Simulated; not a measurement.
**ScB2P3: a trial structure relaxed**

The task: take a trial cell of ScB2P3 to zero force and stress.

Computed with an electronic-structure code (DFT PBE, scalar-relativistic, plane waves, PAW, unless a step's input says otherwise).

2 further runs of the same task are left out: 1 that didn't finish, 1 set aside as unsound or not needed.

## (1) The structure to begin with

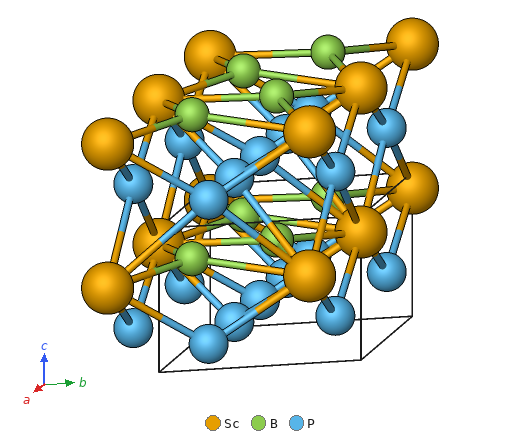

The starting structure, seen slightly off an axis (scandium amber, boron green, phosphorus blue). 2×1×2 cells are drawn. Atoms on the faces are drawn again on the opposite ones.

Structure file:

```
Sc B P
1.0
     5.23636    0.00000    0.00000
    -2.61818    4.53482    0.00000
     0.00000    0.00000    3.67786
Sc B P
1 2 3
Direct
  0.00000 0.00000 0.88881
  0.66667 0.33333 0.96314
  0.33333 0.66667 0.96314
  0.50000 0.50000 0.45952
  0.50000 0.00000 0.45952
  0.00000 0.50000 0.45952
```

Recipe of the guess: species swapped into a database cell of ErCo3Ge2 (P6mm, No. 183), with Sc on the Er sites, P on the Co sites and B on the Ge sites. Its size is a rough estimate.

## (2) The guess as it stands, on a coarse mesh

Contents of input.yaml:

```yaml
crystal:
  lattice:
    - [5.23635994, 0.0, 0.0]
    - [-2.61817997, 4.53482073, 0.0]
    - [0.0, 0.0, 3.67785979]
  atoms:
    - { symbol: Sc, position: [0.0, 0.0, 0.88881302] }
    - { symbol: B, position: [0.66666667, 0.33333333, 0.96313798] }
    - { symbol: B, position: [0.33333333, 0.66666667, 0.96313798] }
    - { symbol: P, position: [0.5, 0.5, 0.45951599] }
    - { symbol: P, position: [0.5, 0.0, 0.45951599] }
    - { symbol: P, position: [0.0, 0.5, 0.45951599] }
basis:
  ecutwfc: 420
kpoints:
  mp_grid: { grid: [6, 6, 6] }
hamiltonian:
  xc: pbe
scf:
  occupations: { method: gaussian, width: 0.1 }
  lower_state_search: "off"
output:
  forces: true
  stress: true
  eigenvalues: true
```

Launch:

```bash
$ dft run input.yaml --threads 1 --pin off --max-ram 2560MiB --backend cpu --events-out ev --progress --plain --runs-dir out
```

Output (excerpt; [...] marks lines left out):

```text
Warning: RAYON_NUM_THREADS=1 ignored (pool sized by the plan → 1); use --threads N
[...]
Pseudopotentials: kind: paw
Pseudopotential: Sc, paw, valence charge 11, recommended cutoff 420 eV (normal), Sc.paw
Pseudopotential: B, paw, valence charge 3, recommended cutoff 420 eV (normal), B.paw
Pseudopotential: P, paw, valence charge 5, recommended cutoff 420 eV (normal), P.paw
Functional definition: PBE
[...]
Crystal: 6 atoms, lattice volume = 87.334 Å³
Basis set: ecut = 420 eV, 1711 PW (Γ), exchange–correlation on 72×72×50 points (8 copies of the dense FFT grid, shifted against one another)
Bands: 22, of which v1, the nominal top of the filled ones, is band 16 counted from 1 (15 counted from 0)
Symmetry: 12 space group operations
[...]
Free energy (F): -4710.294297 eV
[...]
E sigma→0 (E₀):  -4710.286206 eV
Entropy (-TS):   -0.016182 eV (-2.697 meV/atom)
Fermi energy:    9.922161 eV
[...]
--- Forces (eV/Å), atoms counted from 1 ---
  atom   1  Sc     0.00000000     0.00000000    -0.12816681
  atom   2  B      0.00000000    -0.00000000     0.07693870
  atom   3  B     -0.00000000     0.00000000     0.07693870
  atom   4  P      0.00000000     0.00000000    -0.00857113
  atom   5  P      0.00000000    -0.00000000    -0.00857113
  atom   6  P     -0.00000000    -0.00000000    -0.00857113
[...]
--- Stress (GPa, compression-positive) ---
       -5.974922      -0.000000       0.000000
       -0.000000      -5.974922       0.000000
       -0.000000       0.000000     -23.386796
  P = ⅓ Tr σ = -11.7789 GPa (-117.789 kbar)
--- Band table (eV; the first three rows and the last of 28) ---
[... band rows left out ...]
[...]
```

Wall time 10 s (1 thread of Intel Xeon at 2.50GHz (Skylake/Cascade Lake), shared host); peak memory 0.36 GiB.

From the probe: pressure -11.8 GPa, largest force 0.13 eV/Å, gap on this mesh none (metal). A guess like this is first relaxed loosely on the coarse mesh.

## (3) Coarse relaxation

input.yaml, as its differences from that of step 2:

```diff
@@ -25 +25,6 @@
   eigenvalues: true
+relax:
+  adjacent_minimum: "off"
+  f_tol: 0.04
+  max_steps: 70
+  cell: { stress_tol: 0.4 }
```

Launch:

```bash
$ dft run input.yaml --threads 1 --pin off --max-ram 2560MiB --backend cpu --events-out ev --progress --plain --runs-dir out
```

Output:

```text
Warning: RAYON_NUM_THREADS=1 ignored (pool sized by the plan → 1); use --threads N
Engine: dft, x86_64-unknown-linux-gnu
[... 5 set-up lines as earlier in the session ...]
  parameter kappa = 0.804
  parameter beta = 0.06672455060314922
  exchange = pbe_x(kappa = kappa, mu = beta*pi^2/3)
  correlation = pbe_c(beta = beta)
Crystal: 6 atoms, lattice volume = 87.334 Å³
Basis set: ecut = 420 eV, 1711 PW (Γ), exchange–correlation on 72×72×50 points (8 copies of the dense FFT grid, shifted against one another)
Bands: 22, of which v1, the nominal top of the filled ones, is band 16 counted from 1 (15 counted from 0)
[... 1 set-up line as earlier in the session ...]
Space group: P6mm (ITA 183), of the structure as read, at distance tolerance 4.4e-5 Å
k-points: 28 of 216 (time reversal used)
Non-local potential: Sc, projectors of the file, l = 0: 3, l = 1: 2, l = 2: 3, l = 3: 1
Non-local potential: B, projectors of the file, l = 0: 2, l = 1: 2, l = 2: 1
Non-local potential: P, projectors of the file, l = 0: 2, l = 1: 2, l = 2: 2
PAW form: soft (Blöchl's): semilocal exchange-correlation on the pseudo side does not see the compensation charge
PAW one-centre angular grid: Sc, 590 points (default); XC on 64 Gauss nodes
PAW one-centre angular grid: B, 110 points (default); XC on 64 Gauss nodes
PAW one-centre angular grid: P, 110 points (default); XC on 64 Gauss nodes
Initial density: superposition of atomic densities (neutral atoms: chi_scale 0, normalization atom), corrected by the library's trained network
Initial wavefunctions: pseudopotential atomic-orbital guess
Functional: x = pbe(κ = 0.804, μ = 0.2195149727645171), c = pbe(β = 0.06672455060314922)
SCF iter   1: F=—  HF=-4710.301740 eV  |F-HF|=—  |Δ(HF+E_count)|=         —  Δρ=5.46e-3  dr2=3.81e-2  ethr=1.77e-3  ⟨swp⟩=5.8  Hψ=3152  notcnv=0
preconditioner: auto → Kerker (q_TF=auto, 2.308 Å⁻¹)  [metal: Δε(μ)=0.027 eV  Ē_g=7.260 eV  σ=0.100 eV  W_gap=0.15  n_scr=20 (ndim 8)  ℏωp=19.5 eV  f_vac=0.000  D(μ)=3.14/eV (n_scr^D=26)]
SCF iter   2: F=—  HF=-4710.296149 eV  |F-HF|=—  |Δ(HF+E_count)|=   5.59e-3  Δρ=3.03e-3  dr2=1.09e-2  ethr=1.19e-4  ⟨swp⟩=1.4  Hψ=856  notcnv=0  defer=1
SCF iter   3: F=—  HF=-4710.294273 eV  |F-HF|=—  |Δ(HF+E_count)|=   1.88e-3  Δρ=5.17e-4  dr2=3.55e-4  ethr=3.40e-5  ⟨swp⟩=2.6  Hψ=921  notcnv=0  defer=3
SCF iter   4: F=—  HF=-4710.294264 eV  |F-HF|=—  |Δ(HF+E_count)|=   8.62e-6  Δρ=1.56e-4  dr2=2.71e-5  ethr=1.11e-6  ⟨swp⟩=2.3  Hψ=821  notcnv=0  defer=3
SCF iter   5: F=—  HF=-4710.294297 eV  |F-HF|=—  |Δ(HF+E_count)|=   3.24e-5  Δρ=3.44e-5  dr2=1.92e-6  ethr=8.46e-8  ⟨swp⟩=2.3  Hψ=932  notcnv=0  defer=3
SCF iter   6: F=—  HF=-4710.294297 eV  |F-HF|=—  |Δ(HF+E_count)|=   1.18e-7  Δρ=1.13e-5  dr2=1.86e-7  ethr=6.00e-9  ⟨swp⟩=2.7  Hψ=970  notcnv=0  defer=3
SCF iter   7: F=-4710.294297 eV  HF=-4710.294297 eV  |F-HF|=3.57e-9  |Δ(HF+E_count)|=   1.64e-8  Δρ=2.16e-6  dr2=5.80e-9  ethr=3.13e-10  ⟨swp⟩=7.7  Hψ=2485  notcnv=0
SCF 1 converged in 7 iterations: F = -4710.294297 eV  dr2 = 5.80e-9
relax step   1: F+E_penalty+E_count = -4710.29429673 eV  Δ(F+E_penalty+E_count) = +0.000e0 eV  max|allowed force component| = 1.282e-1 eV/Å  Δτ_max = 0.0000 Å  P = -11.779 GPa  Ω = 87.334 Å³  (7 SCF iters, dr2 threshold 1.00e-7 eV, accepted)
Crystal: 6 atoms, lattice volume = 81.956 Å³
Basis set: ecut = 420 eV, 1601 PW (Γ), exchange–correlation on 72×72×50 points (8 copies of the dense FFT grid, shifted against one another)
Initial density: handed on by an earlier stage of this run
Initial wavefunctions: those handed on with the density
iter 1 solved again at ethr=5.07e-4 eV; its pass at ethr=3.10e-3 eV (dr2=1.62e-1 eV) is discarded
SCF iter   1: F=—  HF=-4711.006896 eV  |F-HF|=—  |Δ(HF+E_count)|=         —  Δρ=9.22e-3  dr2=1.63e-1  ethr=5.07e-4  ⟨swp⟩=1.0  Hψ=4075  notcnv=0
preconditioner: auto → Kerker (q_TF=auto, 2.332 Å⁻¹)  [metal: Δε(μ)=0.028 eV  Ē_g=7.578 eV  σ=0.100 eV  W_gap=0.16  n_scr=20 (ndim 8)  ℏωp=20.1 eV  f_vac=0.000  D(μ)=3.72/eV (n_scr^D=32)]
SCF iter   2: F=—  HF=-4710.985488 eV  |F-HF|=—  |Δ(HF+E_count)|=   2.14e-2  Δρ=4.59e-3  dr2=4.24e-2  ethr=5.07e-4  ⟨swp⟩=1.2  Hψ=622  notcnv=0
SCF iter   3: F=—  HF=-4710.977689 eV  |F-HF|=—  |Δ(HF+E_count)|=   7.80e-3  Δρ=6.61e-4  dr2=4.39e-4  ethr=1.32e-4  ⟨swp⟩=1.9  Hψ=705  notcnv=0
SCF iter   4: F=—  HF=-4710.977665 eV  |F-HF|=—  |Δ(HF+E_count)|=   2.43e-5  Δρ=1.42e-4  dr2=2.22e-5  ethr=1.37e-6  ⟨swp⟩=2.4  Hψ=976  notcnv=0
SCF iter   5: F=—  HF=-4710.977664 eV  |F-HF|=—  |Δ(HF+E_count)|=   6.89e-7  Δρ=2.65e-5  dr2=7.57e-7  ethr=6.94e-8  ⟨swp⟩=2.3  Hψ=920  notcnv=0
SCF iter   6: F=-4710.977664 eV  HF=-4710.977664 eV  |F-HF|=1.73e-8  |Δ(HF+E_count)|=   5.34e-8  Δρ=6.15e-6  dr2=3.50e-8  ethr=1.87e-9  ⟨swp⟩=6.0  Hψ=2809  notcnv=0
SCF 2 converged in 6 iterations: F = -4710.977664 eV  dr2 = 3.50e-8
relax step   2: F+E_penalty+E_count = -4710.97766414 eV  Δ(F+E_penalty+E_count) = -6.834e-1 eV  max|allowed force component| = 8.060e-2 eV/Å  Δτ_max = 0.0105 Å  P = -9.257 GPa  Ω = 81.956 Å³  energy of the carried Pulay correction = +2.181e-3 eV  (6 SCF iters, dr2 threshold 6.00e-7 eV, accepted)
Crystal: 6 atoms, lattice volume = 76.877 Å³
Basis set: ecut = 420 eV, 1493 PW (Γ), exchange–correlation on 72×72×50 points (8 copies of the dense FFT grid, shifted against one another)
iter 1 solved again at ethr=3.65e-4 eV; its pass at ethr=3.10e-3 eV (dr2=1.17e-1 eV) is discarded
SCF iter   1: F=—  HF=-4711.648621 eV  |F-HF|=—  |Δ(HF+E_count)|=         —  Δρ=9.20e-3  dr2=1.17e-1  ethr=3.65e-4  ⟨swp⟩=1.0  Hψ=3929  notcnv=0
preconditioner: auto → Kerker (q_TF=auto, 2.357 Å⁻¹)  [metal: Δε(μ)=0.063 eV  Ē_g=7.980 eV  σ=0.100 eV  W_gap=0.34  n_scr=20 (ndim 8)  ℏωp=20.7 eV  f_vac=0.000  D(μ)=3.85/eV (n_scr^D=32)]
SCF iter   2: F=—  HF=-4711.627592 eV  |F-HF|=—  |Δ(HF+E_count)|=   2.10e-2  Δρ=4.72e-3  dr2=3.20e-2  ethr=3.65e-4  ⟨swp⟩=1.0  Hψ=616  notcnv=0
SCF iter   3: F=—  HF=-4711.619619 eV  |F-HF|=—  |Δ(HF+E_count)|=   7.97e-3  Δρ=7.72e-4  dr2=6.76e-4  ethr=1.00e-4  ⟨swp⟩=2.7  Hψ=944  notcnv=0
SCF iter   4: F=—  HF=-4711.619486 eV  |F-HF|=—  |Δ(HF+E_count)|=   1.32e-4  Δρ=1.50e-4  dr2=2.58e-5  ethr=2.11e-6  ⟨swp⟩=2.4  Hψ=985  notcnv=0
SCF iter   5: F=—  HF=-4711.619503 eV  |F-HF|=—  |Δ(HF+E_count)|=   1.67e-5  Δρ=2.37e-5  dr2=3.01e-7  ethr=8.08e-8  ⟨swp⟩=2.5  Hψ=945  notcnv=0
SCF iter   6: F=-4711.619503 eV  HF=-4711.619503 eV  |F-HF|=2.58e-9  |Δ(HF+E_count)|=   3.73e-8  Δρ=4.35e-6  dr2=1.21e-8  ethr=9.40e-10  ⟨swp⟩=2.3  Hψ=2192  notcnv=0
SCF 3 converged in 6 iterations: F = -4711.619503 eV  dr2 = 1.21e-8
relax step   3: F+E_penalty+E_count = -4711.61950307 eV  Δ(F+E_penalty+E_count) = -6.418e-1 eV  max|allowed force component| = 2.601e-1 eV/Å  Δτ_max = 0.0043 Å  P = -4.988 GPa  Ω = 76.877 Å³  energy of the carried Pulay correction = +4.373e-3 eV  (6 SCF iters, dr2 threshold 6.00e-7 eV, accepted)
[... from here on, the SCF cycles and remarks between the steps are left out ...]
relax step   4: F+E_penalty+E_count = -4712.10292086 eV  Δ(F+E_penalty+E_count) = -4.834e-1 eV  max|allowed force component| = 5.817e-1 eV/Å  Δτ_max = 0.0148 Å  P = +0.966 GPa  Ω = 72.688 Å³  energy of the carried Pulay correction = +6.285e-3 eV  (6 SCF iters, dr2 threshold 6.00e-7 eV, accepted)
relax step   5: F+E_penalty+E_count = -4712.29403812 eV  Δ(F+E_penalty+E_count) = -1.911e-1 eV  max|allowed force component| = 2.361e-1 eV/Å  Δτ_max = 0.1334 Å  P = +7.159 GPa  Ω = 70.606 Å³  energy of the carried Pulay correction = +7.274e-3 eV  (6 SCF iters, dr2 threshold 6.00e-7 eV, accepted)
relax step   6: F+E_penalty+E_count = -4712.36486641 eV  Δ(F+E_penalty+E_count) = -7.083e-2 eV  max|allowed force component| = 1.595e-1 eV/Å  Δτ_max = 0.0241 Å  P = +2.129 GPa  Ω = 72.652 Å³  energy of the carried Pulay correction = +6.302e-3 eV  (6 SCF iters, dr2 threshold 6.00e-7 eV, accepted)
relax step   7: F+E_penalty+E_count = -4712.37845115 eV  Δ(F+E_penalty+E_count) = -1.358e-2 eV  max|allowed force component| = 9.041e-3 eV/Å  Δτ_max = 0.0594 Å  P = +0.438 GPa  Ω = 73.691 Å³  energy of the carried Pulay correction = +5.818e-3 eV  (6 SCF iters, dr2 threshold 6.00e-7 eV, accepted)
relax step   8: F+E_penalty+E_count = -4712.38018961 eV  Δ(F+E_penalty+E_count) = -1.738e-3 eV  max|allowed force component| = 4.288e-4 eV/Å  Δτ_max = 0.0045 Å  P = -0.051 GPa  Ω = 74.176 Å³  energy of the carried Pulay correction = +5.595e-3 eV  (6 SCF iters, dr2 threshold 6.00e-7 eV, accepted)
relax step   9: F+E_penalty+E_count = -4712.37877573 eV  Δ(F+E_penalty+E_count) = +1.414e-3 eV  max|allowed force component| = 4.291e-4 eV/Å  Δτ_max = 0.0000 Å  P = -0.069 GPa  Ω = 74.176 Å³  stress off target by 4.40e-1 GPa  SCF on the basis re-selected at this cell (its energy is not comparable with the rows above)  (6 SCF iters)
relax step  10: F+E_penalty+E_count = -4712.37897598 eV  Δ(F+E_penalty+E_count) = -2.003e-4 eV  max|allowed force component| = 5.867e-4 eV/Å  Δτ_max = 0.0002 Å  P = -0.017 GPa  Ω = 74.270 Å³  energy of the carried Pulay correction = -4.950e-5 eV  (6 SCF iters, dr2 threshold 4.83e-7 eV, accepted)
iter 1 solved again at ethr=4.73e-7 eV; its pass at ethr=3.10e-3 eV (dr2=1.51e-4 eV) is discarded
SCF iter   1: F=—  HF=-4712.379006 eV  |F-HF|=—  |Δ(HF+E_count)|=         —  Δρ=8.04e-6  dr2=3.57e-9  ethr=4.73e-7  ⟨swp⟩=2.7  Hψ=4422  notcnv=0
eigensolver tolerance schedule: the retry pair's looser diagonalisation over-reported the residual by 42357.27 of it (diagonalisation noise at an unbounded share of the residual, at the tolerance the schedule requests for it); recorded, not acted on — ethr = c·dr2/N_el stays at c = 1.0e-1
preconditioner: auto → Kerker (q_TF=auto, 2.371 Å⁻¹)  [metal: Δε(μ)=0.057 eV  Ē_g=8.148 eV  σ=0.100 eV  W_gap=0.31  n_scr=14 (ndim 8)  ℏωp=21.1 eV  f_vac=0.000  D(μ)=5.29/eV (n_scr^D=56)]
SCF iter   2: F=—  HF=-4712.379030 eV  |F-HF|=—  |Δ(HF+E_count)|=   2.39e-5  Δρ=4.29e-6  dr2=1.19e-9  ethr=1.12e-11  ⟨swp⟩=3.1  Hψ=1286  notcnv=0
iter 3 did not close the SCF: its close was put off for the readings that it lacked (scf_convergence_deferred on its scf_iter line)
SCF iter   3: F=-4712.379030 eV  HF=-4712.379030 eV  |F-HF|=1.09e-10  |Δ(HF+E_count)|=   2.31e-8  Δρ=5.80e-7  dr2=1.02e-10  ethr=3.73e-12  ⟨swp⟩=2.0  Hψ=974  notcnv=0
iter 4 did not close the SCF: its close was put off for the readings that it lacked (scf_convergence_deferred on its scf_iter line)
SCF iter   4: F=-4712.379030 eV  HF=-4712.379030 eV  |F-HF|=1.09e-11  |Δ(HF+E_count)|=  1.66e-10  Δρ=1.97e-7  dr2=2.06e-11  ethr=1.00e-12  ⟨swp⟩=1.0  Hψ=616  notcnv=0
iter 5 did not close the SCF: its close was put off for the readings that it lacked (scf_convergence_deferred on its scf_iter line)
SCF iter   5: F=-4712.379030 eV  HF=-4712.379030 eV  |F-HF|=0.00e0  |Δ(HF+E_count)|=  1.82e-12  Δρ=4.47e-8  dr2=9.13e-13  ethr=1.00e-12  ⟨swp⟩=1.0  Hψ=616  notcnv=0
iter 6 did not close the SCF: its close was put off for the readings that it lacked (scf_convergence_deferred on its scf_iter line)
SCF iter   6: F=-4712.379030 eV  HF=-4712.379030 eV  |F-HF|=1.82e-12  |Δ(HF+E_count)|=  2.73e-12  Δρ=6.58e-9  dr2=2.97e-14  ethr=1.00e-12  ⟨swp⟩=1.0  Hψ=616  notcnv=0
SCF iter   7: F=-4712.379030 eV  HF=-4712.379030 eV  |F-HF|=0.00e0  |Δ(HF+E_count)|=  1.82e-12  Δρ=1.36e-9  dr2=1.30e-15  ethr=1.00e-12  ⟨swp⟩=1.0  Hψ=1344  notcnv=0
SCF 11 converged in 7 iterations: F = -4712.379030 eV  dr2 = 1.30e-15
relax step  11: F+E_penalty+E_count = -4712.37903016 eV  Δ(F+E_penalty+E_count) = -5.418e-5 eV  max|allowed force component| = 5.867e-4 eV/Å  Δτ_max = 0.0000 Å  P = -0.016 GPa  Ω = 74.270 Å³  stress off target by 4.57e-2 GPa  SCF on the basis re-selected at this cell (its energy is not comparable with the rows above)  (7 SCF iters)
basis re-selected at this cell: Δ(F+E_penalty+E_count) = -5.418e-5 eV, ΔP = +0.001 GPa vs the last step (what re-selecting the basis moved, of the pressure what is left beyond the Pulay correction that the steps carried, after the strain that the cell walked since its last selection, with what the two solves' SCF thresholds leave and, on support functions, any second-order correction that the steps lacked; it is no measure of the basis error at this ecutwfc). This SCF's stress stands 4.57e-2 GPa from its target on what of the cell is left free (relax.cell.stress_tol is 4.00e-1 GPa) and its largest allowed force component is 5.87e-4 eV/Å (relax.f_tol is 4.00e-2 eV/Å): within both
SCF converged after 7 iterations
Free energy (F): -4712.379030 eV
Harris-Foulkes:  -4712.379030 eV  (|F-HF|=0.00e0)
Internal energy: -4712.352596 eV  (E = F + TS)
E sigma→0 (E₀):  -4712.365813 eV
Entropy (-TS):   -0.026435 eV (-4.406 meV/atom)
Fermi energy:    12.052715 eV
--- Per-component energies (eV) ---
  E_band       = -34.311058
  E_kinetic    = 574.305986
  E_local      = -884.058613  (includes V_loc(G=0)·N_el)
  E_nonlocal   = 206.285816
  E_hartree    = 302.899890
  E_xc         = -356.646983
  E_vxc        = -392.974920  (∫ρ·V_xc dr)
  E_paw        = -2820.079590  (= ΣΔE_a)
  E_vpaw       = -143.669124  (= ΣTr[D̂ρ^β])
  E_aug_tail   = 0.000016  (compensation charges beyond the density's cutoff)
  E_ewald      = -1735.059118
  E_smearing   = -0.026435  (= −TS)
  E_closure    = 0.000000  (closes the sum)
  Σ components = -4712.379030   (vs F -4712.379030, Δ=0.00e0)
--- Forces (eV/Å), atoms counted from 1 ---
  atom   1  Sc     0.00000000     0.00000000    -0.00032682
  atom   2  B     -0.00000000     0.00000000    -0.00058672
  atom   3  B      0.00000000    -0.00000000    -0.00058672
  atom   4  P     -0.00000000    -0.00000000     0.00050009
  atom   5  P     -0.00000000    -0.00000000     0.00050009
  atom   6  P     -0.00000000    -0.00000000     0.00050009
  max |Σ_I F_I| component: 1.56e-8 eV/Å
--- Stress (GPa, compression-positive) ---
       -0.045744      -0.000000       0.000000
        0.000000      -0.045744       0.000000
        0.000000       0.000000       0.042833
  P = ⅓ Tr σ = -0.0162 GPa (-0.162 kbar)
--- Band table (eV; the first three rows and the last of 28) ---
  k-point 0: bands = ["-37.7743", "-16.4635", "-16.4635", "-16.0936", "-4.2789", "0.7577", "0.7577", "0.9432", "5.4645", "5.4645", "8.4711", "9.7505", "12.1591", "12.9959", "13.2988", "13.2988", "13.9058", "13.9058", "14.0907", "14.1664", "14.1664", "14.5157"]
  k-point 1: bands = ["-37.7615", "-16.4496", "-16.4496", "-16.2072", "-3.9003", "1.1733", "1.1733", "1.2633", "5.7650", "5.7650", "5.9869", "10.2393", "10.5087", "11.1057", "11.1057", "12.7739", "12.7739", "13.6733", "14.1432", "14.1432", "14.7727", "14.9672"]
  k-point 2: bands = ["-37.7358", "-16.4288", "-16.4217", "-16.4217", "-2.8460", "2.1394", "2.3848", "2.3848", "2.8475", "6.5440", "6.5440", "7.5452", "7.6623", "7.6623", "11.6386", "11.6386", "11.8707", "14.4351", "14.4351", "14.5824", "15.2344", "15.2344"]
  k-point 27: bands = ["-37.7229", "-16.5358", "-16.4094", "-16.4094", "-0.5547", "-0.5547", "2.4992", "2.4992", "3.1160", "5.1811", "7.4900", "7.4900", "9.6987", "9.7668", "9.7668", "12.2770", "12.2770", "12.9071", "13.0113", "13.2586", "13.7847", "13.7847"]
--- Relaxed structure (9 steps of the walk, 9 accepted, 2 SCFs on fresh bases) ---
  F+E_penalty+E_count = -4712.37903016 eV   max|allowed force component| = 5.867e-4 eV/Å   (the final SCF, on the basis selected at the relaxed cell)
  cell:  # Å, volume = 74.2701 Å³
    - [5.337755416380952, -1.3638280961686646e-33, 1.5153645512985165e-34]
    - [-2.668877708190476, 4.622631789773887, -1.3881124249838482e-33]
    - [-2.660864806436506e-34, 6.3860755354476146e-34, 3.0099958273302128]
  atoms:
    - { symbol: Sc, position: [-5.360739488521849e-36, 1.4746463307961584e-36, 0.9490112525399218] }
    - { symbol: B, position: [0.6666666666666666, 0.3333333333333333, 0.9489649068787456] }
    - { symbol: B, position: [0.3333333333333333, 0.6666666666666666, 0.9489649068787456] }
    - { symbol: P, position: [0.5, 0.49999999999999994, 0.44889862790086227] }
    - { symbol: P, position: [0.5, -3.037771441440122e-35, 0.44889862790086227] }
    - { symbol: P, position: [-2.7755575615628914e-17, 0.49999999999999994, 0.44889862790086227] }
```

Run time: 2 min. Hardware: 1 thread of Intel Xeon at 2.50GHz (Skylake/Cascade Lake), shared host; peak memory 0.38 GiB.

Relaxation path:

```
step  E - E(step 1) (eV/cell)  largest force component (eV/Å)  pressure (GPa)  volume (Å³)
   1                   0.0000                          0.1282          -11.78        87.33
   2                  -0.6834                          0.0806           -9.26        81.96
   3                  -1.3252                          0.2601           -4.99        76.88
   4                  -1.8086                          0.5817            0.97        72.69
   5                  -1.9997                          0.2361            7.16        70.61
   6                  -2.0706                          0.1595            2.13        72.65
   7                  -2.0842                          0.0090            0.44        73.69
   8                  -2.0859                          0.0004           -0.05        74.18
   9                  -2.0845                          0.0004           -0.07        74.18
  10                  -2.0847                          0.0006           -0.02        74.27
  11                  -2.0847                          0.0006           -0.02        74.27
```

Step 1 is the start. Steps 9, 11 each repeat the geometry before them on a plane-wave basis chosen anew, so the energy can jump there without any move.

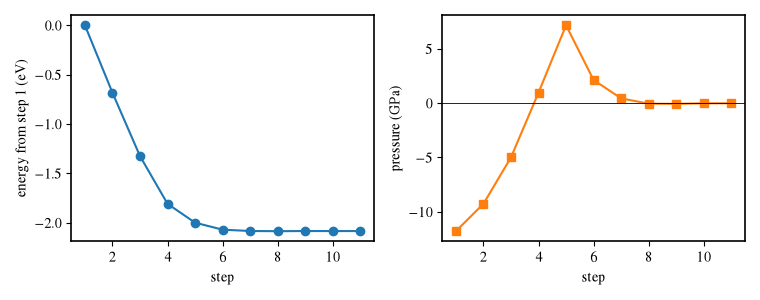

Energy and pressure along the relaxation.

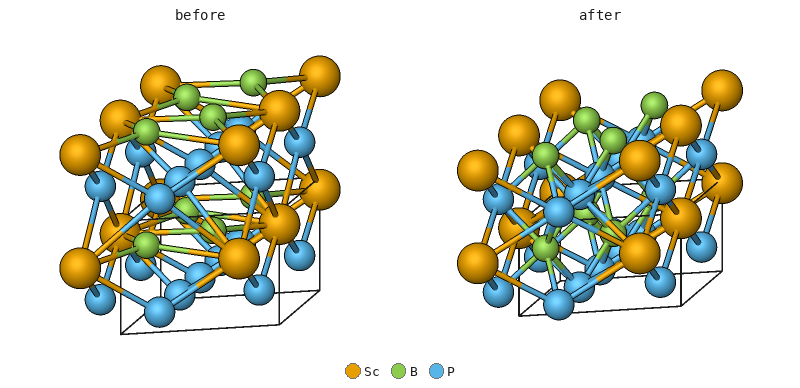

Before and after, at one scale.

|  | before | after | change |
| --- | --- | --- | --- |
| a (Å) | 5.236 | 5.338 | +1.9 % |
| b (Å) | 5.236 | 5.338 | +1.9 % |
| c (Å) | 3.678 | 3.010 | -18.2 % |
| volume (Å³/atom) | 14.56 | 12.38 | -15.0 % |
| shortest distance (Å) | 2.370 | 2.154 | -9.1 % |
| space group (0.01 Å) | P6mm | P6/mmm | changed |

(Part 1 of 3 ends here.)
